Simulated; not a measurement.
## Hf3AlN (Cmcm): relaxation for a chemical potential

Wanted: Hf3AlN (Cmcm) at rest, in the settings of the defect cells.

Calculated with an electronic-structure code; plane-wave PAW DFT, r2SCAN; relaxation of a reference phase for chemical potentials; PAW set soft_1.

## (1) The structure

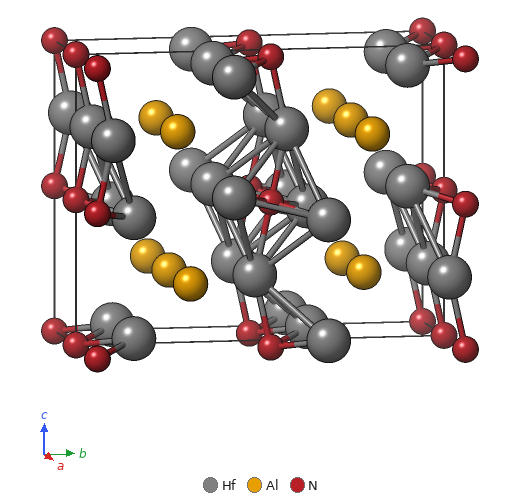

The starting structure, seen slightly off an axis (hafnium grey, aluminium orange, nitrogen red). 2×1×1 cells are drawn. This picture shows the conventional cell, with its axes. Some periodic images of atoms are drawn too.

## (2) Reference phase

Cell and atoms are relaxed together, until forces and stress fall under their thresholds.

File r2scan/input.yaml:

```yaml
crystal:
  lattice:
    - [1.6515221, -5.6621956, 0.0]
    - [1.6515221, 5.6621956, 0.0]
    - [0.0, 0.0, 8.8385616]
  atoms:
    - { symbol: Hf, position: [0.62821771, 0.37178229, 0.45804343] }
    - { symbol: Hf, position: [0.37178229, 0.62821771, 0.54195657] }
    - { symbol: Hf, position: [0.62821771, 0.37178229, 0.04195657] }
    - { symbol: Hf, position: [0.37178229, 0.62821771, 0.95804343] }
    - { symbol: Hf, position: [0.95677956, 0.04322044, 0.25] }
    - { symbol: Hf, position: [0.04322044, 0.95677956, 0.75] }
    - { symbol: Al, position: [0.25291433, 0.74708567, 0.25] }
    - { symbol: Al, position: [0.74708567, 0.25291433, 0.75] }
    - { symbol: "N", position: [0.0, 0.0, 0.5] }
    - { symbol: "N", position: [0.0, 0.0, 0.0] }
basis:
  ecutwfc: 500
  xc_grid: 2
hamiltonian:
  xc: r2scan
  pseudopotentials: { kind: paw, paw: { folder: soft_1 } }
kpoints:
  mp_grid: { grid: [12, 12, 5] }
scf:
  occupations: { method: fermi_dirac, width: 0.05 }
  max_iter: 150
output:
  forces: true
  stress: true
relax:
  f_tol: 0.01
  max_steps: 60
  cell: {}
checkpoint:
  write: "../r2scan.run"
  compress: false
  write_wavefunctions: false
  write_every: 100000
```

Started as:

```
$ dft run input.yaml --threads 4 --pin off --max-ram 6594MiB --backend cpu --events-out ev --progress --plain --runs-dir out
```

Numbers of over 12 decimals in the logs are rounded to 6 here.

What it wrote:

```text
[... repeated set-up lines and file paths are left out, and long positions are rounded to six places ...]
Engine: dft, aarch64-unknown-linux-gnu
Pseudopotentials: kind: paw
Pseudopotential: Hf, paw, valence charge 26, recommended cutoff 500 eV (meta_gga), soft_1/Hf.paw
Pseudopotential: Al, paw, valence charge 3, recommended cutoff 500 eV (meta_gga), soft_1/Al.paw
Pseudopotential: N, paw, valence charge 5, recommended cutoff 500 eV (meta_gga), soft_1/N.paw
Functional definition: r2SCAN
  parameter k0 = 0.174
  parameter k1 = 0.065
  parameter a1 = 4.9479
  exchange = r2scan_x(k0 = k0, k1 = k1, a1 = a1)
  correlation = r2scan_c
Crystal: 10 atoms, lattice volume = 165.303 Å³
Basis set: ecut = 500 eV, 4171 PW (Γ), exchange–correlation on 90×90×144 points (8 copies of the dense FFT grid, shifted against one another)
Bands: 104, of which v1, the nominal top of the filled ones, is band 86 counted from 1 (85 counted from 0)
Symmetry: 8 space group operations
Space group: Cmcm (ITA 63), of the structure as read, at distance tolerance 5.5e-5 Å
k-points: 129 of 720
Non-local potential: Hf, projectors of the file, l = 0: 3, l = 1: 2, l = 2: 2, l = 3: 3
Non-local potential: Al, projectors of the file, l = 0: 2, l = 1: 2, l = 2: 1
Non-local potential: N, projectors of the file, l = 0: 2, l = 1: 2, l = 2: 1
PAW form: soft (Blöchl's): semilocal exchange-correlation on the pseudo side does not see the compensation charge
PAW frozen core: Hf, regenerated for the run's functional (the file was generated under x = pbe(κ = 0.804, μ = 0.219515), c = pbe(β = 0.066725))
PAW frozen core: Al, regenerated for the run's functional (the file was generated under x = pbe(κ = 0.804, μ = 0.219515), c = pbe(β = 0.066725))
PAW frozen core: N, regenerated for the run's functional (the file was generated under x = pbe(κ = 0.804, μ = 0.219515), c = pbe(β = 0.066725))
PAW one-centre angular grid: Hf, 974 points (default); XC on 224 Gauss nodes
PAW one-centre angular grid: Al, 302 points (default); XC on 160 Gauss nodes
PAW one-centre angular grid: N, 302 points (default); XC on 160 Gauss nodes
Initial density: superposition of atomic densities (chi_scale 0.1, normalization cell, long waves kept (reshape's long-wave potential 0.10 eV rms))
Initial wavefunctions: pseudopotential atomic-orbital guess
Functional: x = r2scan, c = r2scan; τ floored in thin density (d = 2e-4 eV/Å³)
SCF iter   1: F=—  HF=-96264.258943 eV  |F-HF|=—  |Δ(HF+E_count)|=         —  Δρ=4.90e-2  dr2=7.89e0  dr2_τ=2.42e-1  ethr=3.10e-3  ⟨swp⟩=5.6  Hψ=43603  notcnv=0  defer=200
preconditioner: auto → Kerker (q_TF=auto, 2.746 Å⁻¹)  [metal: Δε(μ)=0.007 eV  Ē_g=17.528 eV  σ=0.050 eV  W_gap=0.03  n_scr=62 (ndim 8)  ℏωp=36.5 eV  f_vac=0.000  D(μ)=4.79/eV (n_scr^D=30)]
SCF iter   2: F=—  HF=-96264.059694 eV  |F-HF|=—  |Δ(HF+E_count)|=   1.99e-1  Δρ=2.82e-2  dr2=3.18e0  dr2_τ=6.00e-2  ethr=3.10e-3  ⟨swp⟩=2.0  Hψ=17395  notcnv=0  defer=1121
SCF iter   3: F=—  HF=-96263.856610 eV  |F-HF|=—  |Δ(HF+E_count)|=   2.03e-1  Δρ=1.28e-2  dr2=6.10e-1  dr2_τ=6.37e-2  ethr=1.85e-3  ⟨swp⟩=3.0  Hψ=22335  notcnv=0  defer=1121
SCF iter   4: F=—  HF=-96263.744101 eV  |F-HF|=—  |Δ(HF+E_count)|=   1.13e-1  Δρ=4.28e-3  dr2=4.78e-2  dr2_τ=2.03e-3  ethr=3.55e-4  ⟨swp⟩=3.1  Hψ=25497  notcnv=0  defer=1075
SCF iter   5: F=—  HF=-96263.718035 eV  |F-HF|=—  |Δ(HF+E_count)|=   2.61e-2  Δρ=3.28e-3  dr2=1.44e-2  dr2_τ=8.00e-4  ethr=2.78e-5  ⟨swp⟩=2.0  Hψ=24560  notcnv=0  defer=1075
SCF iter   6: F=—  HF=-96263.715494 eV  |F-HF|=—  |Δ(HF+E_count)|=   2.54e-3  Δρ=8.70e-4  dr2=1.62e-3  dr2_τ=1.03e-4  ethr=8.38e-6  ⟨swp⟩=2.0  Hψ=19903  notcnv=0  defer=1075
SCF iter   7: F=—  HF=-96263.715641 eV  |F-HF|=—  |Δ(HF+E_count)|=   1.47e-4  Δρ=3.00e-4  dr2=1.81e-4  dr2_τ=8.34e-6  ethr=9.44e-7  ⟨swp⟩=2.0  Hψ=23423  notcnv=0  defer=1075
SCF iter   8: F=—  HF=-96263.715703 eV  |F-HF|=—  |Δ(HF+E_count)|=   6.18e-5  Δρ=1.74e-4  dr2=4.54e-5  dr2_τ=7.29e-6  ethr=1.05e-7  ⟨swp⟩=2.0  Hψ=23459  notcnv=0  defer=1075
SCF iter   9: F=—  HF=-96263.715691 eV  |F-HF|=—  |Δ(HF+E_count)|=   1.19e-5  Δρ=7.51e-5  dr2=5.59e-6  dr2_τ=5.71e-7  ethr=2.64e-8  ⟨swp⟩=3.0  Hψ=24904  notcnv=0  defer=1075
SCF iter  10: F=—  HF=-96263.715690 eV  |F-HF|=—  |Δ(HF+E_count)|=   7.17e-7  Δρ=1.40e-5  dr2=2.95e-7  dr2_τ=1.80e-8  ethr=3.25e-9  ⟨swp⟩=2.1  Hψ=23467  notcnv=0  defer=1075
SCF iter  11: F=-96263.715690 eV  HF=-96263.715690 eV  |F-HF|=5.36e-8  |Δ(HF+E_count)|=   1.11e-7  Δρ=4.84e-6  dr2=5.53e-8  dr2_τ=3.38e-9  ethr=5.81e-11  ⟨swp⟩=5.0  Hψ=50560  notcnv=0
SCF 1 converged in 11 iterations: F = -96263.715690 eV  dr2 = 5.53e-8
  greatest PAW one-centre occupation: 0.998 electrons in one spin orbital (limit 2), on the Hf atom at site 5 (counted from 0), in its partial waves of l = 3
relax step   1: F+E_penalty+E_count = -96263.71568995 eV  Δ(F+E_penalty+E_count) = +0.000e0 eV  max|allowed force component| = 1.310e-1 eV/Å  Δτ_max = 0.0000 Å  P = +1.042 GPa  Ω = 165.303 Å³  (11 SCF iters, dr2 threshold 1.00e-7 eV, accepted)
[... the SCF cycles and remarks between the steps are left out from here to the last step ...]
relax step   2: F+E_penalty+E_count = -96263.71382564 eV  Δ(F+E_penalty+E_count) = +1.864e-3 eV  max|allowed force component| = 1.117e-1 eV/Å  Δτ_max = 0.0136 Å  P = -1.170 GPa  Ω = 167.310 Å³  energy of the carried Pulay correction = -3.249e-4 eV  (8 SCF iters, dr2 threshold 1.00e-6 eV, rejected (line search))
relax step   3: F+E_penalty+E_count = -96263.71980246 eV  Δ(F+E_penalty+E_count) = -4.113e-3 eV  max|allowed force component| = 1.656e-2 eV/Å  Δτ_max = 0.0065 Å  P = +0.000 GPa  Ω = 166.144 Å³  energy of the carried Pulay correction = -1.366e-4 eV  (12 SCF iters, accepted)
relax step   4: F+E_penalty+E_count = -96263.71961700 eV  Δ(F+E_penalty+E_count) = +1.855e-4 eV  max|allowed force component| = 2.727e-2 eV/Å  Δτ_max = 0.0035 Å  P = -0.171 GPa  Ω = 166.405 Å³  energy of the carried Pulay correction = -1.788e-4 eV  (7 SCF iters, dr2 threshold 1.00e-7 eV, rejected (line search))
relax step   5: F+E_penalty+E_count = -96263.72004921 eV  Δ(F+E_penalty+E_count) = -2.468e-4 eV  max|allowed force component| = 3.461e-3 eV/Å  Δτ_max = 0.0019 Å  P = +0.003 GPa  Ω = 166.169 Å³  energy of the carried Pulay correction = -1.406e-4 eV  (11 SCF iters, accepted)
Initial wavefunctions: pseudopotential atomic-orbital guess (no wavefunctions were taken with the density)
iter 1 solved again at ethr=4.69e-8 eV; its pass at ethr=3.10e-3 eV (dr2=8.07e-5 eV) is discarded
SCF iter   1: F=—  HF=-96263.720086 eV  |F-HF|=—  |Δ(HF+E_count)|=         —  Δρ=5.57e-5  dr2=9.75e-8  dr2_τ=5.41e-8  ethr=4.69e-8  ⟨swp⟩=3.6  Hψ=88120  notcnv=0
SCF iter   2: F=—  HF=-96263.720182 eV  |F-HF|=—  |Δ(HF+E_count)|=   9.68e-5  Δρ=2.82e-5  dr2=2.51e-8  dr2_τ=3.11e-7  ethr=5.67e-11  ⟨swp⟩=2.7  Hψ=25009  notcnv=0
SCF iter   3: F=—  HF=-96263.720188 eV  |F-HF|=—  |Δ(HF+E_count)|=   5.31e-6  Δρ=1.08e-6  dr2=4.31e-10  dr2_τ=4.08e-10  ethr=1.46e-11  ⟨swp⟩=2.0  Hψ=23889  notcnv=0
SCF iter   4: F=—  HF=-96263.720188 eV  |F-HF|=—  |Δ(HF+E_count)|=   3.99e-9  Δρ=4.42e-7  dr2=1.83e-10  dr2_τ=3.46e-11  ethr=1.00e-12  ⟨swp⟩=5.4  Hψ=57054  notcnv=0
SCF iter   5: F=-96263.720188 eV  HF=-96263.720188 eV  |F-HF|=1.16e-10  |Δ(HF+E_count)|=  3.93e-10  Δρ=2.66e-7  dr2=7.68e-11  dr2_τ=4.77e-12  ethr=1.00e-12  ⟨swp⟩=4.4  Hψ=47198  notcnv=0
SCF 6 converged in 5 iterations: F = -96263.720188 eV  dr2 = 7.68e-11
relax step   6: F+E_penalty+E_count = -96263.72018772 eV  Δ(F+E_penalty+E_count) = -1.385e-4 eV  max|allowed force component| = 3.454e-3 eV/Å  Δτ_max = 0.0000 Å  P = +0.003 GPa  Ω = 166.169 Å³  stress off target by 2.96e-2 GPa  SCF on the basis re-selected at this cell (its energy is not comparable with the rows above)  (5 SCF iters)
basis re-selected at this cell: Δ(F+E_penalty+E_count) = -1.385e-4 eV, ΔP = -0.000 GPa vs the last step (what re-selecting the basis moved, of the pressure what is left beyond the Pulay correction that the steps carried, after the strain that the cell walked [...]
SCF converged after 5 iterations
Free energy (F): -96263.720188 eV
Harris-Foulkes:  -96263.720188 eV  (|F-HF|=1.16e-10)
Internal energy: -96263.680684 eV  (E = F + TS)
E sigma→0 (E₀):  -96263.700436 eV
Entropy (-TS):   -0.039504 eV (-3.950 meV/atom)
Fermi energy:    16.968535 eV
--- Per-component energies (eV) ---
  E_band       = -178.229290
  E_kinetic    = 2754.494554
  E_local      = -42112.390968  (includes V_loc(G=0)·N_el)
  E_nonlocal   = 427.753981
  E_hartree    = 20501.281748
  E_xc         = -1700.230830
  E_vxc        = -1913.635909  (∫ρ·V_xc dr)
  E_paw        = -47534.949700  (= ΣΔE_a)
  E_vpaw       = -432.669131  (= ΣTr[D̂ρ^β])
  E_aug_tail   = 0.000544  (compensation charges beyond the density's cutoff)
  E_vtau       = 95.654765  (kinetic-family band-sum trace: ∫τ·v_τ [+ j·A + Jᵃ·Aᵃ] dr)
  E_ewald      = -28601.389992
  E_core_change = 1.749979  (= ΣΔE_core)
  E_smearing   = -0.039504  (= −TS)
  E_closure    = -0.000000  (closes the sum)
  Σ components = -96263.720188   (vs F -96263.720188, Δ=0.00e0)
--- Forces (eV/Å), atoms counted from 1 ---
  atom   1  Hf    -0.00000000    -0.00006309    -0.00029398
  atom   2  Hf     0.00000000     0.00006309     0.00029398
  atom   3  Hf     0.00000000    -0.00006309     0.00029398
  atom   4  Hf     0.00000000     0.00006309    -0.00029398
  atom   5  Hf    -0.00000000     0.00151216     0.00000000
  atom   6  Hf     0.00000000    -0.00151216    -0.00000000
  atom   7  Al    -0.00000000    -0.00345415     0.00000000
  atom   8  Al     0.00000000     0.00345415    -0.00000000
  atom   9  N     -0.00000000     0.00000000     0.00000000
  atom  10  N      0.00000000     0.00000000     0.00000000
  max |Σ_I F_I| component: 2.02e-17 eV/Å
--- Stress (GPa, compression-positive) ---
        0.029614       0.000000      -0.000000
        0.000000       0.001538      -0.000000
       -0.000000      -0.000000      -0.021765
  P = ⅓ Tr σ = 0.0031 GPa (0.031 kbar)
--- Relaxed structure (5 steps of the walk, 3 accepted, 1 SCFs on fresh bases) ---
  F+E_penalty+E_count = -96263.72018772 eV   max|allowed force component| = 3.454e-3 eV/Å   (the final SCF, on the basis selected at the relaxed cell)
  cell:  # Å, volume = 166.1689 Å³
    - [1.653581, -5.674652, -2.776900822528763e-19]
    - [1.653581, 5.674652, -2.776900822528767e-19]
    - [-1.4861326395215158e-18, 0, 8.854313]
  atoms:
    - { symbol: Hf, position: [0.628650, 0.371350, 0.457866] }
    - { symbol: Hf, position: [0.371350, 0.628650, 0.542134] }
    - { symbol: Hf, position: [0.628650, 0.371350, 0.042134] }
    - { symbol: Hf, position: [0.371350, 0.628650, 0.957866] }
    - { symbol: Hf, position: [0.956389, 0.043611, 0.250000] }
    - { symbol: Hf, position: [0.043611, 0.956389, 0.750000] }
    - { symbol: Al, position: [0.253057, 0.746943, 0.250000] }
    - { symbol: Al, position: [0.746943, 0.253057, 0.750000] }
    - { symbol: N, position: [0, 0, 0.500000] }
    - { symbol: N, position: [0, 0, 0] }
```

The job ended after 7.1 min (4 threads of Arm Neoverse V1, shared host; peak memory 2.2 GiB).

Step by step:

| step | energy less that of the first step (eV) | largest force component (eV/Å) | pressure (GPa) | volume (Å³) |
| --- | --- | --- | --- | --- |
| 1 | 0.0000 | 0.1310 | 1.04 | 165.30 |
| 2 | 0.0019 | 0.1117 | -1.17 | 167.31 |
| 3 | -0.0041 | 0.0166 | 0.00 | 166.14 |
| 4 | -0.0039 | 0.0273 | -0.17 | 166.40 |
| 5 | -0.0044 | 0.0035 | 0.00 | 166.17 |
| 6* | -0.0045 | 0.0035 | 0.00 | 166.17 |

Relaxation steps marked * repeat the geometry before them on a plane-wave basis chosen anew for their cell, so energy and pressure can jump there. Relaxation steps 2, 4 were tried and not accepted.

The run keeps the 8 symmetry operations that it works with, so distortions that break them were not tested.

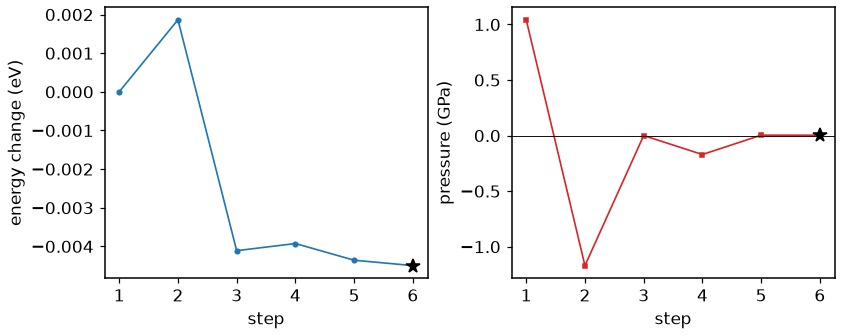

Energy and pressure along the relaxation. Stars mark steps on a basis chosen anew.

| conventional cell, symmetrised | before | after | change |
| --- | --- | --- | --- |
| a (Å) | 3.303 | 3.307 | +0.1 % |
| b (Å) | 11.324 | 11.349 | +0.2 % |
| c (Å) | 8.839 | 8.854 | +0.2 % |
| volume (Å³/atom) | 16.53 | 16.62 | +0.5 % |

Final coordinates:

```
Hf Al N
1.0
     1.65358   -5.67465    0.00000
     1.65358    5.67465    0.00000
     0.00000    0.00000    8.85431
Hf Al N
6 2 2
Direct
  0.62865 0.37135 0.45787
  0.37135 0.62865 0.54213
  0.62865 0.37135 0.04213
  0.37135 0.62865 0.95787
  0.95639 0.04361 0.25000
  0.04361 0.95639 0.75000
  0.25306 0.74694 0.25000
  0.74694 0.25306 0.75000
  0.00000 0.00000 0.50000
  0.00000 0.00000 0.00000
```

Numbers from this step:

```yaml
energy_per_atom_on_the_program_s_zero: -9626.3700 eV
```

The relaxation ends with a largest force component of 0.0035 eV/Å and a pressure of 0.00 GPa.

## (3) Results

| Property | Result |
| --- | --- |
| formation energy from Hf (hcp), Al (fcc) and N (N2 molecule) | -1.048 eV/atom |
| volume per atom, start and end | 16.53 and 16.62 Å³ |
| cell vectors at the end, lengths | 5.911, 5.911, 8.854 Å |

The cell grew by 0.5 % in volume. First to last step the energy falls by 0.004 eV, across changes of basis; the largest move, 0.005 Å, is that of Hf2 and 3 other atoms alike. The energy per atom is on the program's own zero and has a meaning only in differences between runs alike.

[Logs are printed without paths, hosts, clocks, repeated set-up lines and the standing remarks that a program may print on its own settings, such as how far it seeks lower states.]

[Elemental Th, Pa, Ac and Ra were run at their measured lattice, without relaxation.]

[Hosts, paths, dates, database ids (printed as entryN), source tags and the programs' standing remarks are cut or masked in the printed files.]
